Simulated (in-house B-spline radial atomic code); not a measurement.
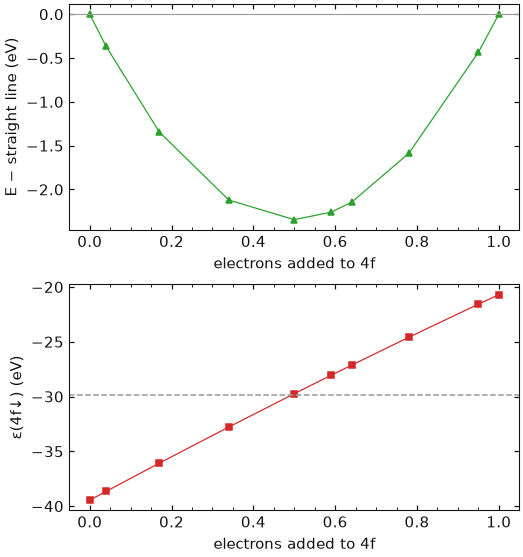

Level of theory: non-relativistic SCAN, spin-polarised, spherical fractional occupations, point nucleus, basis-set limit. Computed with an in-house B-spline radial code. The occupation of the 4f shell is varied from Tm³⁺ ([Xe] 4f12 (high spin)) to Tm²⁺ ([Xe] 4f13 (high spin)), with spherical fractional occupations. The plot shows the total energy less the straight line between the end points, and the eigenvalue of 4f↓ (the dashed line is minus the energy to take the whole electron out).

What does the shape say about the method?

The curve is convex (below the straight line), with the largest deviation among the points computed, −2.35 eV, at 0.5. The end points differ by 29.9 eV, the energy to take the electron out. The eigenvalue, which is the slope of the energy (Janak's theorem), moves from −39.5 eV at 0 to −20.7 eV at 1; for a straight line it would stay constant, and a parabola would sag by an eighth of this change, scaled to a whole electron, 2.34 eV. Convexity is the mark of the delocalisation error, which puts fractional charges too low; for p, d and f shells the spherical spreading of the fraction adds to it.

Time and hardware: 10 timed runs behind this took 0.27 to 0.43 s of wall time each (median 0.29 s), on one thread (processor not recorded).
